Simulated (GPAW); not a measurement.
# MgCr2O4 (Fd-3m): the O K absorption edge

Aim: the near-edge shape at the O K edge of MgCr2O4 (Fd-3m), and what the core hole does to it.

Main program and level: GPAW 26.7.0; X-ray absorption from dipole matrix elements to empty bands, plane-wave PAW LDA+U.

## Step 1: The starting structure

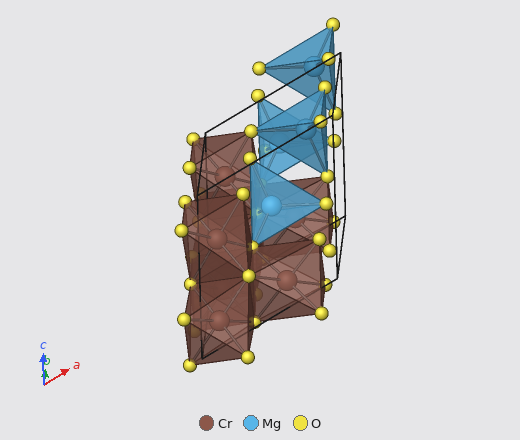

The starting structure, seen slightly off an axis (chromium brown, magnesium blue, oxygen yellow). 1×2×1 cells are drawn. Some periodic images of atoms are drawn too.

## Step 2: Ground state of the crystal

The ground state comes first: it tells whether the system has a gap, which decides how the excited electron is treated.

The input, scf.py:

```python
import numpy as np
from ase import Atoms
from ase.parallel import parprint, paropen
from gpaw import GPAW, PW, FermiDirac, Mixer, MixerDif, setup_paths
from gpaw.test import gen
setup_paths.insert(0, '.')
gen('O', name='nch1s', xcname='LDA', corehole=(1, 0, 0), write_xml=True)
from gpaw.mpi import world
world.barrier()

atoms = Atoms('Cr4Mg2O8',
    cell=[[0, 4.1644, 4.1644],
     [4.1644, 0, 4.1644],
     [4.1644, 4.1644, 0]],
    scaled_positions=[[0.125, 0.625, 0.125],
     [0.125, 0.125, 0.625],
     [0.625, 0.125, 0.125],
     [0.125, 0.125, 0.125],
     [0.75, 0.75, 0.75],
     [0.5, 0.5, 0.5],
     [0.886285, 0.886285, 0.341145],
     [0.363715, 0.908855, 0.363715],
     [0.886285, 0.886285, 0.886285],
     [0.908855, 0.363715, 0.363715],
     [0.886285, 0.341145, 0.886285],
     [0.363715, 0.363715, 0.908855],
     [0.341145, 0.886285, 0.886285],
     [0.363715, 0.363715, 0.363715]],
    magmoms=[3.0, -3.0, 3.0, -3.0, 0.0, 0.0, 0.0, 0.0, 0.0, 0.0, 0.0, 0.0, 0.0, 0.0],
    pbc=True)
atoms.calc = calc = GPAW(legacy_gpaw=True, mode=PW(500), xc='LDA', setups={'Cr': ':d,3', 6: 'nch1s'},
    kpts={'size': (5, 5, 5), 'gamma': True}, occupations=FermiDirac(0.05),
    charge=0, mixer=MixerDif(0.05, 8, 50), maxiter=150,
    convergence={'density': 0.0001}, txt='scf.txt')
energy = atoms.get_potential_energy() + calc.get_reference_energy()
ef = calc.get_fermi_level()
out = dict(energy=energy, fermi=ef, forces=atoms.get_forces().tolist(), magmoms=atoms.get_magnetic_moments().tolist())
parprint(f'all-electron energy {energy:.4f} eV, Fermi level {ef:.4f} eV')
ev = np.array([[calc.get_eigenvalues(k, s) for k in range(len(calc.get_ibz_k_points()))] for s in range(calc.get_number_of_spins())])
out['homo'], out['lumo'], out['counts'] = ev[ev < ef].max(), ev[ev > ef].min(), sorted(set((ev < ef).sum((0, 2)).tolist()))
out['filled'] = (ev[:, 0] < ef).sum(1).tolist()
import json
with paropen('out.json', 'w') as f:
    json.dump(out, f)
```

Command:

```
$ OMP_NUM_THREADS=1 mpirun -n 4 gpaw python scf.py
```

Numbers of over 12 decimals in the logs are rounded to 6 here.

What it wrote:

```text
Input parameters:
  convergence: {density: 0.0001}
  kpts: {gamma: True,
         size: (5, 5, 5)}
  maxiter: 150
  mixer: {backend: pulay,
          beta: 0.05,
          method: difference,
          nmaxold: 8,
          weight: 50}
  mode: {ecut: 500.0,
         name: pw}
  occupations: {fixmagmom: False,
                name: fermi-dirac,
                width: 0.05}
  setups: {6: nch1s,
           Cr: :d,3}

Initialize ...

[... PAW data sets ...]

Reference energy: -141184.458027  # eV

Spin-polarized calculation.
Initial magnetic moment: 0.000000

[... convergence settings ...]
Symmetries present (total): 2
  [... symmetry matrices ...]

125 k-points: 5 x 5 x 5 Monkhorst-Pack grid
39 k-points in the irreducible part of the Brillouin zone
       k-points in crystal coordinates                weights
   0:     0.00000000    0.00000000    0.00000000          1/125
   1:     0.00000000    0.00000000    0.20000000          2/125
   2:     0.00000000    0.00000000    0.40000000          2/125
   3:     0.20000000   -0.20000000    0.00000000          2/125
   4:     0.20000000   -0.20000000    0.20000000          4/125
   5:     0.20000000   -0.20000000    0.40000000          4/125
   6:     0.20000000    0.00000000   -0.40000000          4/125
   7:     0.20000000    0.00000000   -0.20000000          4/125
   8:     0.20000000    0.00000000    0.00000000          4/125
   9:     0.20000000    0.00000000    0.20000000          4/125
          ...
  38:     0.40000000    0.40000000    0.40000000          2/125

Wave functions: Plane wave expansion
  Cutoff energy: 500.000 eV
  Number of coefficients (min, max): 3639, 3695
  Pulay-stress correction: 0.000000 eV/Ang^3 (de/decut=0.000000)
  Using FFTW library
  Wavefunction extrapolation:
    Improved wavefunction reuse through dual PAW basis

Occupation numbers: Fermi-Dirac:
  width: 0.0500  # eV

Eigensolver
   Davidson(niter=2)

Densities:
  Coarse grid: 32*32*32 grid
  Fine grid: 64*64*64 grid
  Total Charge: 0.000000

Density mixing:
  Method: difference
  Backend: pulay
  Linear mixing parameter: 0.05
  old densities: 8
  Width of damping distribution: 1.1
  Damping of long wavelength oscillations: 50

[... Hamiltonian set-up ...]
Number of atoms: 14
Number of atomic orbitals: 84
Number of bands in calculation: 60
Number of valence electrons: 92
Bands to converge: occupied

... initialized

Initializing position-dependent things.

Density initialized from atomic densities
Creating initial wave functions:
  60 bands from LCAO basis set

                          O
                   O
                       Mg
                     O
              O          O
                  O
                Mg  O
        Cr
             O
            Cr
             Cr
       Cr

Atomic positions and initial magnetic moments

Positions:
   0 Cr     3.123300    1.041100    3.123300    ( 0.0000,  0.0000,  3.0000)
   1 Cr     3.123300    3.123300    1.041100    ( 0.0000,  0.0000, -3.0000)
   2 Cr     1.041100    3.123300    3.123300    ( 0.0000,  0.0000,  3.0000)
   3 Cr     1.041100    1.041100    1.041100    ( 0.0000,  0.0000, -3.0000)
   4 Mg     6.246600    6.246600    6.246600    ( 0.0000,  0.0000,  0.0000)
   5 Mg     4.164400    4.164400    4.164400    ( 0.0000,  0.0000,  0.0000)
   6 O      5.111509    5.111509    7.381691    ( 0.0000,  0.0000,  0.0000)
[...]
11 O      5.299491    5.299491    3.029309    ( 0.0000,  0.0000,  0.0000)
  12 O      7.381691    5.111509    5.111509    ( 0.0000,  0.0000,  0.0000)
  13 O      3.029309    3.029309    3.029309    ( 0.0000,  0.0000,  0.0000)

Unit cell:
           periodic     x           y           z      points  spacing
  1. axis:    yes    0.000000    4.164400    4.164400    32     0.1503
  2. axis:    yes    4.164400    0.000000    4.164400    32     0.1503
[...]
iter:  15  -117.304251c  -4.15  -3.19    -0.0000
iter:  16  -117.304112c  -4.02  -3.24    -0.0000
iter:  17  -117.304227c  -4.40  -3.70    -0.0000
[...]
iter:  30  -117.304474c  -5.77  -4.02c   -0.0000
[...]
iter:  34  -117.304502c  -5.83  -3.91    -0.0000
iter:  35  -117.304484c  -6.42  -3.67    -0.0000
iter:  36  -117.304469c  -5.90  -3.77    -0.0000
iter:  37  -117.304466c  -6.22  -4.02c   -0.0000
iter:  38  -117.304466c  -6.81  -4.27c   -0.0000
iter:  39  -117.304468c  -6.39  -4.32c   -0.0000
iter:  40  -117.304466c  -6.35  -4.24c   -0.0000
iter:  41  -117.304466c  -7.21  -4.69c   -0.0000
iter:  42  -117.304466c  -7.43c -5.00c   -0.0000

Converged after 42 iterations.

Dipole moment: (-4.597311, -4.597311, -4.597310) |e|*Ang

Total magnetic moment: (0.000000, 0.000000, -0.000000)
Local magnetic moments:
   0 Cr ( 0.000000,  0.000000,  2.799358)
   1 Cr ( 0.000000,  0.000000, -2.799357)
   2 Cr ( 0.000000,  0.000000,  2.799358)
   3 Cr ( 0.000000,  0.000000, -2.799362)
   4 Mg ( 0.000000,  0.000000, -0.000000)
   5 Mg ( 0.000000,  0.000000, -0.000000)
   6 O  ( 0.000000,  0.000000, -0.002998)
   7 O  ( 0.000000,  0.000000,  0.002998)
   8 O  ( 0.000000,  0.000000, -0.002998)
   9 O  ( 0.000000,  0.000000,  0.002998)
  10 O  ( 0.000000,  0.000000,  0.002998)
  11 O  ( 0.000000,  0.000000, -0.002998)
  12 O  ( 0.000000,  0.000000,  0.002998)
  13 O  ( 0.000000,  0.000000, -0.002998)

Energy contributions relative to reference atoms: (reference = -141184.458027)

Kinetic:        +34.959796
Potential:      -50.122298
External:        +0.000000
XC:            -102.695061
Entropy (-ST):   -0.000000
Local:           +0.553097
SIC:             +0.000000
--------------------------
Free energy:   -117.304466
Extrapolated:  -117.304466

Spin contamination: 6.266280 electrons
Showing only first 2 kpts
                      Up                     Down
 Kpt  Band  Eigenvalues  Occupancy  Eigenvalues  Occupancy
  0    44      4.26624    1.00000      4.26623    1.00000
  0    45      4.42719    1.00000      4.42719    1.00000
  0    46      9.05348    0.00000      9.05348    0.00000
  0    47      9.14860    0.00000      9.14860    0.00000

  1    44      4.41513    1.00000      4.49454    1.00000
  1    45      4.59371    1.00000      4.57149    1.00000
  1    46      9.11273    0.00000      8.98469    0.00000
  1    47      9.13130    0.00000      9.15099    0.00000

Fermi level: 6.86784

Gap: 3.244 eV
Transition (v -> c):
  (s=0, k=36, n=45, [0.40, 0.40, 0.00]) -> (s=1, k=36, n=46, [0.40, 0.40, 0.00])
No difference between direct/indirect transitions

Forces in eV/Ang:
  0 Cr   -0.00000    0.00000    0.00000
  1 Cr    0.00000    0.00000    0.00000
  2 Cr    0.00000   -0.00000    0.00000
  3 Cr    0.00000    0.00000    0.00000
  4 Mg   -0.00004   -0.00004   -0.00004
  5 Mg    0.00004    0.00004    0.00004
  6 O     0.01105    0.01105   -0.07110
[...]
11 O    -0.01105   -0.01105    0.07110
 12 O    -0.01099    0.01106    0.07116
 13 O     0.01119    0.01119    0.07130
Scalar-relativistic atomic LDA calculation for O (Oxygen, Z=8)
Core hole in 1s state (1s occupation: 2.0)
300 radial gridpoints.
|------------------------------------------------|
|------------------------------------------------|
[... the atom generator's iteration count ...]

Energy contributions:
-------------------------
Kinetic:      +74.266897
XC:            -7.772280
Potential:   -141.018865
-------------------------
Total:        -74.524248

state      eigenvalue         ekin         rmax
-----------------------------------------------
1s^2.0 :   -18.772897    28.821965        0.130
2s^2.0 :    -0.872866     3.204810        0.874
2p^4.0 :    -0.337925     2.553337        0.813
-----------------------------------------------
(units: Bohr and Hartree)

Generating PAW setup
Kinetic energy of the core from tauc = 57.689706
Cutoffs:
rc(s)=1.300
rc(p)=1.130
rc(d)=1.170
rc(vbar)=1.300
rc(comp)=1.260
rc(nct)=1.300

Kinetic energy of the core states: 57.643930
Charge: 0.0
Core electrons: 2.0
Valence electrons: 6.0
Pseudo-core charge: 0.000776
Shape function alpha=6.299
Pseudo-electron charge 5.666261
state    eigenvalue         norm
--------------------------------
2s(2) :    -0.872866     1.079797
*s    :     0.127134
2p(4) :    -0.337925     0.876472
*p    :     0.662075
*d    :     0.000000
--------------------------------

Diagonalizing with gridspacing h=0.050

state   all-electron     PAW
-------------------------------
2s:      -0.872866    -0.873954
2p:      -0.337925    -0.341740
*d:                    0.050276
*f:                    0.077289
-------------------------------
all-electron energy -141301.7625 eV, Fermi level 6.8678 eV
```

Wall time 4.1 min (4 MPI ranks of Arm Neoverse V2, shared host); peak memory 0.49 GiB; 16 min of CPU time.

The mesh shows a gap of 3.24 eV, so the hole is first treated in a charged cell, without the excited electron.

Site moments (μB): 2.80, -2.80, 2.80, -2.80, 0.00, 0.00, 0.00, 0.00, 0.00, 0.00, 0.00, 0.00, 0.00, 0.00.

## Step 3: Spectrum without a core hole, O atom 7

Without a hole the spectrum is the empty density of states of the right symmetry on the absorber, weighted by matrix elements. It needs only the small cell and serves as the baseline. The data set with a hole of occupation 0 only carries the core orbital.

The absorber has 1 Mg at 1.97 Å and 3 Cr at 1.99 Å (distorted tetrahedral, site symmetry 3m).

The input, xas.py:

```python
import numpy as np
from ase import Atoms
from ase.parallel import parprint, paropen
from gpaw import GPAW, PW, FermiDirac, Mixer, MixerDif, setup_paths
from gpaw.test import gen
setup_paths.insert(0, '.')
gen('O', name='nch1s', xcname='LDA', corehole=(1, 0, 0), write_xml=True)
from gpaw.mpi import world
world.barrier()

atoms = Atoms('Cr4Mg2O8',
    cell=[[0, 4.1644, 4.1644],
     [4.1644, 0, 4.1644],
     [4.1644, 4.1644, 0]],
    scaled_positions=[[0.125, 0.625, 0.125],
     [0.125, 0.125, 0.625],
     [0.625, 0.125, 0.125],
     [0.125, 0.125, 0.125],
     [0.75, 0.75, 0.75],
     [0.5, 0.5, 0.5],
     [0.886285, 0.886285, 0.341145],
     [0.363715, 0.908855, 0.363715],
     [0.886285, 0.886285, 0.886285],
     [0.908855, 0.363715, 0.363715],
     [0.886285, 0.341145, 0.886285],
     [0.363715, 0.363715, 0.908855],
     [0.341145, 0.886285, 0.886285],
     [0.363715, 0.363715, 0.363715]],
    magmoms=[3.0, -3.0, 3.0, -3.0, 0.0, 0.0, 0.0, 0.0, 0.0, 0.0, 0.0, 0.0, 0.0, 0.0],
    pbc=True)
atoms.calc = calc = GPAW(legacy_gpaw=True, mode=PW(500), xc='LDA', setups={'Cr': ':d,3', 6: 'nch1s'},
    kpts={'size': (5, 5, 5), 'gamma': True}, occupations=FermiDirac(0.02),
    charge=0, mixer=MixerDif(0.05, 8, 50), maxiter=150,
    convergence={'density': 0.0001}, txt='scf.txt')
energy = atoms.get_potential_energy() + calc.get_reference_energy()
ef = calc.get_fermi_level()
out = dict(energy=energy, fermi=ef, forces=atoms.get_forces().tolist(), magmoms=atoms.get_magnetic_moments().tolist())
parprint(f'all-electron energy {energy:.4f} eV, Fermi level {ef:.4f} eV')
ev = np.array([[calc.get_eigenvalues(k, s) for k in range(len(calc.get_ibz_k_points()))] for s in range(calc.get_number_of_spins())])
out['homo'], out['lumo'], out['counts'] = ev[ev < ef].max(), ev[ev > ef].min(), sorted(set((ev < ef).sum((0, 2)).tolist()))
out['filled'] = (ev[:, 0] < ef).sum(1).tolist()

from ase.units import Ha
from gpaw.xas import dipole_matrix_elements
nb = int(calc.get_number_of_electrons() / 2) + 109
top, nb = nb, nb + 8 + nb // 12
nscf = calc.fixed_density(kpts={'size': (5, 5, 5), 'gamma': True}, nbands=nb,
    convergence={'bands': top, 'eigenstates': 1e-5}, maxiter=60, txt='nscf.txt')
cell = atoms.cell.array
ops = [cell.T @ U.T @ np.linalg.inv(cell.T) for U in nscf.wfs.kd.symmetry.op_scc]
filled = [46, 46]  # bands filled in the ground state, by spin
E = np.arange(-25, 34, 0.1)
fwhm = np.interp(E, [4, 25], [0.9, 3.5])
Y, X, zero, highest = 0, 0, 1e9, 1e9
for spin in range(nscf.get_number_of_spins()):
    wfs = nscf.wfs
    A = dipole_matrix_elements(wfs.setups[6])
    eps = np.zeros((wfs.kd.nibzkpts, nb))
    d = np.zeros((3, A.shape[1], wfs.kd.nibzkpts, nb), complex)
    for kpt in wfs.kpt_u:
        if kpt.s == spin and 6 in kpt.P_ani:
            eps[kpt.k] = kpt.eps_n * Ha
            d[:, :, kpt.k] = (kpt.weight * wfs.nspins / 2) ** 0.5 * np.inner(A, kpt.P_ani[6])
    world.sum(eps)
    world.sum(d)
    T = np.einsum('amkn,bmkn->abkn', d, d.conj()).real
    T = sum(np.einsum('ai,ijkn,bj->abkn', R, T, R) for R in ops) / len(ops)
    empty = np.ones_like(eps, bool) & (np.arange(nb) >= filled[spin])
    zero, highest = min(zero, eps[empty].min()), min(highest, eps[:, top - 1].min())
    lines = [(eps, T, empty)] if spin == 0 else lines + [(eps, T, empty)]
for eps, T, empty in lines:
    f = np.einsum('aakn->akn', T).reshape(3, -1)
    x = eps.ravel() - zero
    w = np.interp(x, E, fwhm) / 2.35482
    g = np.exp(-0.5 * ((E[:, None] - x) / w) ** 2) / (w * (2 * np.pi) ** 0.5)
    Y = Y + (f * empty.ravel()) @ g.T
    X = X + (f * ~empty.ravel()) @ g.T
out.update(E=E.round(2).tolist(), xas=Y.tolist(), xes=X.tolist(), zero=zero, valid=highest - zero, nk=len(eps), nb=nb)
for i in range(0, len(E), 10):
    parprint(f'{E[i]:7.2f}', *(f'{v:10.3e}' for v in Y[:, i]))
import json
with paropen('out.json', 'w') as f:
    json.dump(out, f)
```

Command:

```
$ OMP_NUM_THREADS=1 mpirun -n 4 gpaw python xas.py
```

What it wrote:

```text
Input parameters:
  convergence: {density: 0.0001}
  kpts: {gamma: True,
         size: (5, 5, 5)}
  maxiter: 150
  mixer: {backend: pulay,
          beta: 0.05,
          method: difference,
          nmaxold: 8,
          weight: 50}
  mode: {ecut: 500.0,
         name: pw}
  occupations: {fixmagmom: False,
                name: fermi-dirac,
                width: 0.02}
  setups: {6: nch1s,
           Cr: :d,3}

[...]
2s:      -0.872866    -0.873954
2p:      -0.337925    -0.341740
*d:                    0.050276
*f:                    0.077289
-------------------------------
all-electron energy -141301.7625 eV, Fermi level 6.2116 eV
 -25.00 1.002e-251 1.002e-251 9.518e-252
 -24.00 5.642e-242 5.642e-242 5.375e-242
 -23.00 2.024e-232 2.024e-232 1.933e-232
 -22.00 4.627e-223 4.627e-223 4.430e-223
[...]
32.00  1.477e-04  1.477e-04  1.476e-04
  33.00  1.547e-04  1.547e-04  1.547e-04
[key lines of the parts left out:]
Converged after 42 iterations.
Dipole moment: (-4.597283, -4.597283, -4.597282) |e|*Ang
Free energy:   -117.304466
Fermi level: 6.21164
```

The job ended after 8.3 min (4 MPI ranks; peak memory 0.89 GiB; 33 min of CPU time).

The O K spectrum, O atom 7, no core hole (energy from the lowest empty level; intensity scaled to a mean of 1 over the first 20 eV):

| E (eV) | intensity |
| --- | --- |
| -2.0 | 0.00 |
| -0.5 | 0.03 |
| 1.0 | 1.58 |
| 2.5 | 1.16 |
| 4.0 | 0.65 |
| 5.5 | 1.13 |
| 7.0 | 0.51 |
| 8.5 | 1.05 |
| 10.0 | 1.85 |
| 11.5 | 1.36 |
| 13.0 | 0.88 |
| 14.5 | 0.69 |
| 16.0 | 0.84 |
| 17.5 | 0.87 |
| 19.0 | 0.60 |
| 20.5 | 0.54 |
| 22.0 | 0.63 |
| 23.5 | 0.64 |
| 25.0 | 0.57 |
| 26.5 | 0.53 |
| 28.0 | 0.56 |
| 29.5 | 0.64 |

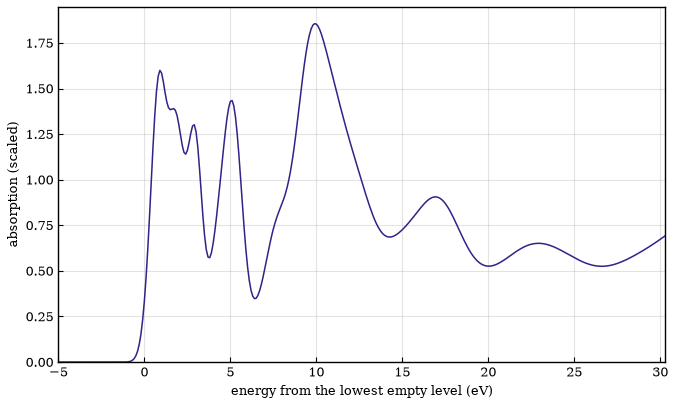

The O K edge, O atom 7, no core hole: main maxima at 0.9, 5.1 and 9.9 eV.

Main maxima below 24 eV (height): 0.9 eV (1.60), 2.9 eV (1.30), 5.1 eV (1.43), 9.9 eV (1.86), 16.9 eV (0.91) and 22.9 eV (0.65). A K edge sees empty p states; the first features are O p mixed into the empty d states of the Cr neighbours, and the broad ones above probably into the cations' higher empty bands.

The same matrix elements for filled bands give the O K emission of O atom 7 (ground-state approximation; energy from the lowest empty level, largest value 1):

| E (eV) | emission |
| --- | --- |
| -24.0 | 0.00 |
| -22.5 | 0.00 |
| -21.0 | 0.00 |
| -19.5 | 0.00 |
| -18.0 | 0.00 |
| -16.5 | 0.00 |
| -15.0 | 0.00 |
| -13.5 | 0.00 |
| -12.0 | 0.00 |
| -10.5 | 0.00 |
| -9.0 | 0.13 |
| -7.5 | 0.54 |
| -6.0 | 1.00 |
| -4.5 | 0.56 |
| -3.0 | 0.06 |
| -1.5 | 0.00 |
| 0.0 | 0.00 |
| 1.5 | 0.00 |
| 3.0 | 0.00 |

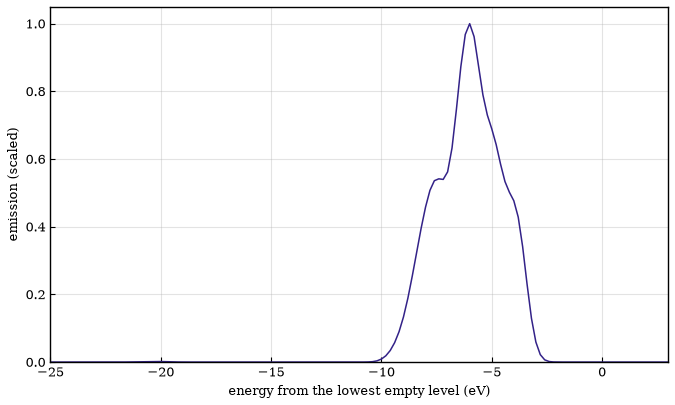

X-ray emission from the filled bands.

Emission maxima: -6.0 eV (1.00).

## Step 4: Reference energy of the cell

The photon energy needs a difference of total energies, so the cell and mesh of the coming hole run are first run without a hole.

Changes to scf.py since step 2:

```diff
@@ -31,3 +31,3 @@
 atoms.calc = calc = GPAW(legacy_gpaw=True, mode=PW(500), xc='LDA', setups={'Cr': ':d,3', 6: 'nch1s'},
-    kpts={'size': (5, 5, 5), 'gamma': True}, occupations=FermiDirac(0.05),
+    kpts={'size': (4, 4, 4), 'gamma': True}, occupations=FermiDirac(0.02),
     charge=0, mixer=MixerDif(0.05, 8, 50), maxiter=150,
```

Command:

```
$ OMP_NUM_THREADS=1 mpirun -n 4 gpaw python scf.py
```

What it wrote:

```text
Input parameters:
  convergence: {density: 0.0001}
  kpts: {gamma: True,
         size: (4, 4, 4)}
  maxiter: 150
  mixer: {backend: pulay,
          beta: 0.05,
          method: difference,
          nmaxold: 8,
          weight: 50}
  mode: {ecut: 500.0,
         name: pw}
  occupations: {fixmagmom: False,
                name: fermi-dirac,
                width: 0.02}
  setups: {6: nch1s,
           Cr: :d,3}

[...]
2s(2) :    -0.872866     1.079797
*s    :     0.127134
2p(4) :    -0.337925     0.876472
*p    :     0.662075
*d    :     0.000000
--------------------------------

Diagonalizing with gridspacing h=0.050

state   all-electron     PAW
-------------------------------
2s:      -0.872866    -0.873954
2p:      -0.337925    -0.341740
*d:                    0.050276
*f:                    0.077289
-------------------------------
all-electron energy -141301.7606 eV, Fermi level 6.2471 eV
[key lines of the parts left out:]
Converged after 41 iterations.
Dipole moment: (-4.597265, -4.597265, -4.597264) |e|*Ang
Free energy:   -117.302546
Fermi level: 6.24713
```

Wall time 2.6 min (4 MPI ranks); peak memory 0.46 GiB.

Reference energy: -141301.761 eV with the cores included.

(Part 1 of 2 ends here.)

[Banner, clock and machine lines of the logs are left out without a mark of their own.]

[Logs are printed without paths, hosts, clocks, repeated set-up lines and the standing remarks that a program may print on its own settings, such as how far it seeks lower states.]

[Hosts, paths, dates, database ids (printed as entryN), source tags and the programs' standing remarks are cut or masked in the printed files.]

[Lists of maxima count a maximum above −3 eV only where it reaches 4 % of the highest in the window and stands out from its surroundings by 2 % of it (1.5 % where it reaches 55 %); shoulders and weaker maxima are passed over, and of the rest the first, up to two pre-edge ones and the few strongest are named.]
